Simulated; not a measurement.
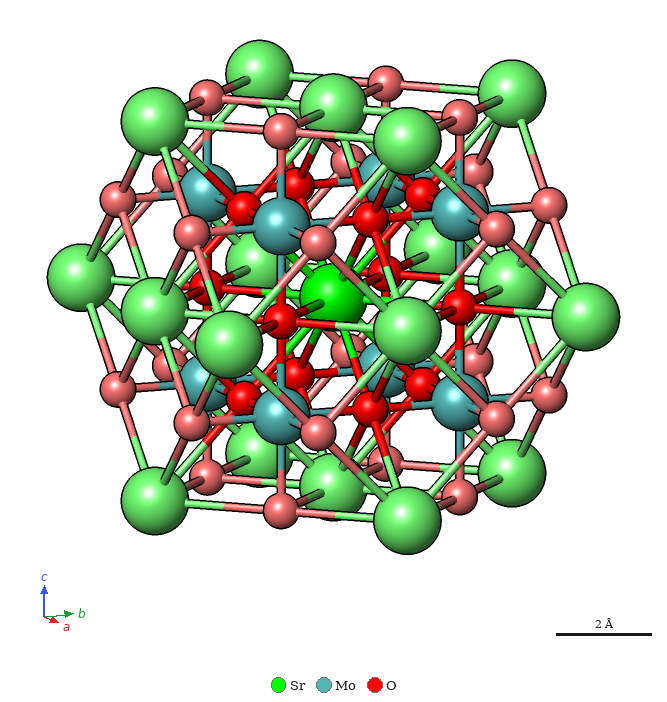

*The structure (ball-and-stick view of the cell of the calculation, seen slightly off an axis; neighbours outside the cell are drawn fainter).*

**SrMoO₃: single-point calculation**

System: SrMoO₃ (Pm-3m, 5 atoms in the cell).
Method: DFT, PBE, plane waves, PAW, Ueff = 4.4 eV on Mo d, spin-polarised.

The structure derives from a Materials Project entry.

Input file
```yaml
crystal:
  lattice:
    - [4.080579, 0.0, 0.0]
    - [0.0, 4.080579, 0.0]
    - [0.0, 0.0, 4.080579]
  atoms:
    - { symbol: Sr, position: [0.5, 0.5, 0.5] }
    - { symbol: Mo, position: [0.0, 0.0, 0.0], spin: 2.0 }
    - { symbol: O, position: [0.5, 0.0, 0.0] }
    - { symbol: O, position: [0.0, 0.5, 0.0] }
    - { symbol: O, position: [0.0, 0.0, 0.5] }
basis:
  ecutwfc: 300
  ecutrho_ratio: 4
kpoints:
  mp_grid: { grid: [6, 6, 6] }
hamiltonian:
  xc: pbe
  hubbard: { sites: [{ species: Mo, l: d, u_eff: 4.4 }] }
scf:
  occupations: { method: gaussian, width: 0.05 }
  lower_state_search: "off"
output:
  forces: true
  stress: true
  eigenvalues: true
  populations: true
  hubbard: { sites: [{ species: Mo, l: d }] }
magnetization:
  spin_polarized: true
checkpoint:
  read: start.run
  write: ck
  compress: false
  write_wavefunctions: false
  write_every: 100000
```

Machine: 2 threads of Intel Xeon @ 2.70GHz, 189 GiB of memory available, shared host.

Launched with:
```bash
dft run input.yaml --threads 2 --pin off --max-ram 5120MiB --backend cpu --events-out ev --progress --plain --runs-dir out
```

Output
```
Warning: basis.ecutwfc = 300 eV is below the records' recommended 420 eV, and the density's cutoff is lower with it unless basis.ecutrho_ratio is high enough to keep the records' density cutoff: compare with a run at a higher cutoff
Warning: basis.ecutrho_ratio = 4 (ecutrho = 1200 eV) is below the records' recommended 1680 eV
Sr: projections on atomic orbitals take those of the free atom [Ar 3d10] 4s2 4p6 5s2, of charge +0.00 (hamiltonian.pseudopotentials.projection_atoms); the dataset's partial waves leave at most 2.8e-6 of an orbital's norm unspanned inside its sphere
Mo: projections on atomic orbitals take those of the free atom [Ar 3d10] 4s2 4p6 4d5 5s1, of charge +0.00 (hamiltonian.pseudopotentials.projection_atoms); the dataset's partial waves leave at most 6.0e-6 of an orbital's norm unspanned inside its sphere
O: projections on atomic orbitals take those of the free atom [He] 2s2 2p4, of charge +0.00 (hamiltonian.pseudopotentials.projection_atoms); the dataset's partial waves leave at most 1.9e-8 of an orbital's norm unspanned inside its sphere
Engine: dft, x86_64-unknown-linux-gnu
Pseudopotentials: kind: paw
Pseudopotential: Sr, paw, valence charge 10, recommended cutoff 420 eV (normal), Sr.paw
Pseudopotential: Mo, paw, valence charge 14, recommended cutoff 420 eV (normal), Mo.paw
Pseudopotential: O, paw, valence charge 6, recommended cutoff 420 eV (normal), O.paw
Functional definition: PBE
  parameter kappa = 0.804
  parameter beta = 0.06672455060314922
  exchange = pbe_x(kappa = kappa, mu = beta*pi^2/3)
  correlation = pbe_c(beta = beta)
Crystal: 5 atoms, lattice volume = 67.946 Å³
Basis set: ecut = 300 eV, 799 PW (Γ), exchange–correlation on 48×48×48 points (8 copies of the dense FFT grid, shifted against one another)
Bands: 27, of which v1, the nominal top of the filled ones, is band 21 counted from 1 (20 counted from 0)
Symmetry: 48 space group operations
Space group: Pm-3m (ITA 221), of the structure as read, at distance tolerance 4.1e-5 Å
Magnetic group: BNS 221.92 (UNI 1594), of the structure as read, at distance tolerance 4.1e-5 Å
k-points: 20 of 216
Non-local potential: Sr, projectors of the file, l = 0: 3, l = 1: 2, l = 2: 2
Non-local potential: Mo, projectors of the file, l = 0: 3, l = 1: 2, l = 2: 2, l = 3: 1
Non-local potential: O, projectors of the file, l = 0: 2, l = 1: 2, l = 2: 1
PAW form: soft (Blöchl's): semilocal exchange-correlation on the pseudo side does not see the compensation charge
PAW one-centre angular grid: Sr, 110 points (default); XC on 64 Gauss nodes
PAW one-centre angular grid: Mo, 590 points (default); XC on 64 Gauss nodes
PAW one-centre angular grid: O, 110 points (default); XC on 64 Gauss nodes
Initial density: read from a saved state, or passed on in memory by an earlier SCF of this step, an earlier step, the calling program or the single point that the run made first
Stability of the state it starts from, as read at its close in the collinear treatment: not read negative (Ritz values of 1 − χ₀K, real part plus size of imaginary part, from 0.76 to 1.1, by its mixing steps under the symmetry group of the SCF that read it); its run was given moments
Starting moments: Σ|m| = 2 μB on 1 of 5 sites; this step starts from the density that it was given
Initial wavefunctions: pseudopotential atomic-orbital guess
Functional: x = pbe(κ = 0.804, μ = 0.2195149727645171), c = pbe(β = 0.06672455060314922)
iter 1 solved again at ethr=1.71e-6 eV; its pass at ethr=3.10e-3 eV (dr2=7.20e-4 eV) is discarded
SCF iter   1: F=—  HF=-10201.055020 eV  |F-HF|=—  |Δ(HF+E_count)|=         —  Δρ=6.61e-4 (↑6.61e-4 ↓3.21e-4)  dr2=6.64e-4  dr2_m=2.16e-5  M=2.000 μB ∫|m|=2.172 μB  β_m=0.30  ethr=1.71e-6  ⟨swp⟩=3.1  Hψ=7632  notcnv=0
preconditioner: auto → Kerker (q_TF=auto, 2.518 Å⁻¹)  [metal: Δε(μ)=0.008 eV  Ē_g=13.165 eV  σ=0.050 eV  W_gap=0.09  n_scr=18 (ndim 8)  ℏωp=25.5 eV  f_vac=0.004  D(μ)=4.33/eV (n_scr^D=32)]
spin=Collinear: Kerker preconditioning applied to the charge; magnetization (m = ρ↑ − ρ↓) channel mixes plain (no charge-response kernel on spin).
SCF iter   2: F=—  HF=-10201.054928 eV  |F-HF|=—  |Δ(HF+E_count)|=   9.27e-5  Δρ=3.55e-4 (↑3.55e-4 ↓1.50e-4)  dr2=1.44e-4  dr2_m=9.71e-6  M=2.000 μB ∫|m|=2.172 μB  β_m=0.42  ethr=1.58e-6  ⟨swp⟩=2.0  Hψ=1250  notcnv=0
SCF iter   3: F=—  HF=-10201.054912 eV  |F-HF|=—  |Δ(HF+E_count)|=   1.53e-5  Δρ=1.37e-4 (↑1.37e-4 ↓8.25e-5)  dr2=1.54e-5  dr2_m=1.89e-6  M=2.000 μB ∫|m|=2.173 μB  β_m=0.60  ethr=3.43e-7  ⟨swp⟩=2.0  Hψ=1228  notcnv=0
SCF iter   4: F=—  HF=-10201.054920 eV  |F-HF|=—  |Δ(HF+E_count)|=   7.40e-6  Δρ=3.52e-5 (↑2.24e-5 ↓3.52e-5)  dr2=1.47e-6  dr2_m=1.30e-7  M=2.000 μB ∫|m|=2.174 μB  β_m=0.76  ethr=3.66e-8  ⟨swp⟩=2.1  Hψ=1456  notcnv=0
iter 5 did not close the SCF: its close was put off for a magnetic moment that had not settled (scf_convergence_deferred on its scf_iter line)
SCF iter   5: F=-10201.054920 eV  HF=-10201.054920 eV  |F-HF|=3.72e-9  |Δ(HF+E_count)|=   2.28e-7  Δρ=1.02e-5 (↑1.02e-5 ↓3.80e-6)  dr2=6.33e-8  dr2_m=1.79e-8  M=2.000 μB ∫|m|=2.174 μB  β_m=0.88  ethr=2.38e-10  ⟨swp⟩=3.3  Hψ=4443  notcnv=0
SCF iter   6: F=-10201.054920 eV  HF=-10201.054920 eV  |F-HF|=3.51e-10  |Δ(HF+E_count)|=   3.11e-8  Δρ=1.70e-6 (↑8.99e-7 ↓1.70e-6)  dr2=3.62e-9  dr2_m=4.84e-10  M=2.000 μB ∫|m|=2.174 μB  ethr=1.51e-10  ⟨swp⟩=2.1  Hψ=3652  notcnv=0
SCF 1 converged in 6 iterations: F = -10201.054920 eV  dr2 = 3.62e-9
  greatest PAW one-centre occupation: 0.999 electrons in one spin orbital (limit 2), on the Mo atom at site 1 (counted from 0), in its partial waves of l = 0
SCF converged after 6 iterations
Magnetization: 2.0000 μB (22.0000 up, 20.0000 down)
Absolute magnetization: 2.1743 μB (∫|ρ↑−ρ↓|, with the PAW one-centre terms)
Spin contamination: 0.0929 ħ² per cell (⟨S²⟩ above its minimum at these occupations)
Per-site moments (μB) at R_I (Å): [(0.006425080789210578, 1.1902295963528111), (1.2288990852019153, 0.84161941875), (-0.023293550426705754, 0.84161941875), (-0.023293550426705566, 0.84161941875), (-0.02329355042670552, 0.84161941875)]
Free energy (F): -10201.054920 eV
Harris-Foulkes:  -10201.054920 eV  (|F-HF|=3.51e-10)
Internal energy: -10201.049511 eV  (E = F + TS)
E sigma→0 (E₀):  -10201.052216 eV
Entropy (-TS):   -0.005409 eV (-1.082 meV/atom)
Fermi energy:    11.578000 eV
--- Per-component energies (eV) ---
  E_band       = -219.815477
  E_kinetic    = 1217.415028
  E_local      = -2765.480098  (includes V_loc(G=0)·N_el)
  E_nonlocal   = 478.456761
  E_hartree    = 907.818611
  E_xc         = -580.567579
  E_vxc        = -676.503296  (∫ρ·V_xc dr)
  E_hubbard    = 3.812924  (on-site DFT+U / exact-exchange correction)
  E_vhub       = -1.799557  (the Hubbard potential's part of the band-sum identity)
  E_paw        = -6366.532171  (= ΣΔE_a)
  E_vpaw       = -287.569318  (= ΣTr[D̂ρ^β])
  E_aug_tail   = 0.027661  (compensation charges beyond the density's cutoff)
  E_ewald      = -3096.000648
  E_smearing   = -0.005409  (= −TS)
  E_closure    = -0.000000  (closes the sum)
  Σ components = -10201.054920   (vs F -10201.054920, Δ=0.00e0)
--- Forces (eV/Å), atoms counted from 1 ---
  atom   1  Sr     0.00000000     0.00000000    -0.00000000
  atom   2  Mo    -0.00000000     0.00000000     0.00000000
  atom   3  O      0.00000000    -0.00000000    -0.00000000
  atom   4  O      0.00000000     0.00000000    -0.00000000
  atom   5  O      0.00000000     0.00000000     0.00000000
  max |Σ_I F_I| component: 3.88e-29 eV/Å
--- Stress (GPa, compression-positive) ---
       -3.627905       0.000000      -0.000000
        0.000000      -3.627905       0.000000
       -0.000000       0.000000      -3.627905
  P = ⅓ Tr σ = -3.6279 GPa (-36.279 kbar)
--- Band table (eV; the first three rows and the last of 40) ---
  k-point 0 ↑: bands = ["-51.2738", "-25.3886", "-25.3886", "-25.3886", "-23.5138", "-7.5294", "-6.7568", "-6.7568", "-5.4713", "-5.4713", "-5.4713", "7.0388", "7.0388", "7.0388", "8.2538", "8.2538", "8.2538", "8.5666", "8.5666", "8.5666", "9.0909", "9.0909", "9.0909", "13.7572", "13.7572", "14.5454", "14.9134"]
  k-point 1 ↑: bands = ["-51.2736", "-25.4012", "-25.3881", "-25.3881", "-23.5099", "-7.5296", "-6.7517", "-6.7174", "-5.4675", "-5.4675", "-5.3512", "6.5219", "6.8352", "6.8352", "7.4953", "7.4953", "8.2798", "8.3725", "8.3821", "8.9000", "8.9000", "9.8707", "9.8707", "13.7650", "14.5921", "15.2123", "15.3014"]
  k-point 2 ↑: bands = ["-51.2727", "-25.4265", "-25.3878", "-25.3878", "-23.5024", "-7.6041", "-6.7411", "-6.5094", "-5.4599", "-5.4599", "-5.1494", "5.4018", "6.3246", "6.3246", "7.1806", "7.1806", "7.5589", "8.0776", "8.3332", "8.8303", "8.8303", "11.0670", "11.0670", "13.7757", "15.5737", "16.0487", "16.0878"]
  k-point 19 ↓: bands = ["-49.9659", "-24.0013", "-24.0013", "-24.0013", "-23.4792", "-6.3530", "-6.3530", "-6.3530", "-5.6091", "-5.6091", "-5.6091", "5.1099", "5.1924", "5.1924", "6.3185", "6.3185", "6.3185", "9.5715", "9.5715", "9.5715", "15.6656", "15.6656", "15.6656", "16.0621", "16.0621", "16.0621", "18.6192"]
Occupation matrices written to [file]
--- Löwdin populations: 5 sites ---
  site symbol       q [e]    m [muB]
     0     Sr      8.2651     0.0126
     1     Mo     12.6942     2.0394
     2      O      6.8999    -0.0336
     3      O      6.8999    -0.0336
     4      O      6.8999    -0.0336
  spilling = 0.008116 (of n_electrons = 42.000000)
--- Occupation matrices: 1 shell (run DFT+U table (all-electron-ortho-atomic); ε = 8.12e-4) ---
  Mo1 d_4D: site group Oh (m-3m)
  Mo1 d_4D up     Tr n = 3.1542  λ = 0.338 0.338 0.826 0.826 0.826  [2× z2 0.50 (Eg 1.00) Eg(1.00) | 3× xz 0.33 (T2g 1.00) T2g(1.00)]
  Mo1 d_4D dn     Tr n = 1.1301  λ = 0.174 0.174 0.174 0.304 0.304  [3× xz 0.33 (T2g 1.00) T2g(1.00) | 2× z2 0.50 (Eg 1.00) Eg(1.00)]
  Tr n, λ and their labels are of the run-group-symmetrised matrices; stabiliser: 48 of 96 elements of G0×{1,Θ} (closed), max defect 1.6e-15 at τ = 1.7e-4
```

File populations.tsv
```
# site	symbol	l	j	q_up	q_dn
# orbitals = lowdin
# n_electrons = 42.000000
# spilling = 0.008116
# projection_atom_Sr: [Ar 3d10] 4s2 4p6 5s2
# projection_atom_Mo: [Ar 3d10] 4s2 4p6 4d5 5s1
# projection_atom_O: [He] 2s2 2p4
0	Sr	0_4S	-	0.984127	0.982464
0	Sr	0_5S	-	0.164394	0.154481
0	Sr	1_4P	-	2.990370	2.989297
1	Mo	0_4S	-	0.983293	0.983129
1	Mo	0_5S	-	0.233098	0.218591
1	Mo	1_4P	-	2.992652	2.992693
1	Mo	2_4D	-	3.157777	1.132971
2	O	0_2S	-	0.890417	0.892448
2	O	1_2P	-	2.542730	2.574336
3	O	0_2S	-	0.890417	0.892448
3	O	1_2P	-	2.542730	2.574336
4	O	0_2S	-	0.890417	0.892448
4	O	1_2P	-	2.542730	2.574336
```

Summary

| quantity | value |
| --- | --- |
| outcome | converged |
| space group (tolerance 0.01 Å) | Pm-3m (221) |
| electrons treated | 42 |
| free energy | −10201.0549 eV |
| Fermi energy | 11.578 eV |
| gap on the k-point mesh | none (metallic) |
| net moment of the cell | 2.00 μB |
| integrated absolute moment | 2.17 μB |
| pressure | −3.63 GPa |
| largest force (length of the vector) | under 0.001 eV/Å |
| wall time | 3.8 s (CPU time 6.2 s) |
| peak memory | 0.39 GiB |

Notes

These settings are looser than, or depart from, a standard set-up, so the numbers are not reference values for this system. The k-point mesh is coarse (a preliminary or cheap run), so energies and forces are approximate. The program warns: the cutoff is below the recommended one.
